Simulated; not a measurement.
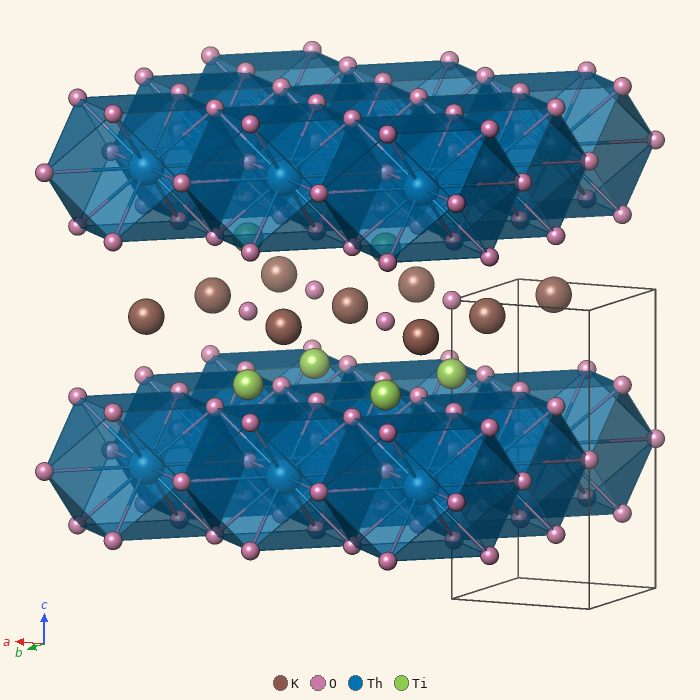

Polyhedra are drawn about Th (bonds: O–Th below 3.2 Å); other atoms are plain spheres.

KThTi2O6 (space group P4/mmm, No. 123). Coordinates: the input geometry of an electronic-structure calculation (not necessarily at equilibrium).

Sharing among the drawn polyhedra:

```tsv
site	polyhedron	corner-sharing neighbours	edge-sharing	face-sharing	bond (Å)
Th	ThO12 cuboctahedron	4	0	4	2.67–2.88
```

They form layers of corner- and face-sharing cuboctahedra parallel to (001). Their corner atoms also have K and Ti as close neighbours (those links are not drawn).

The PBEsol single point behind this (10 atoms in its input) took 3 s on 8 threads of Intel Xeon 6975P-C (Granite Rapids), with a peak memory of 0.89 GiB. The host was shared, and the program was a development build.
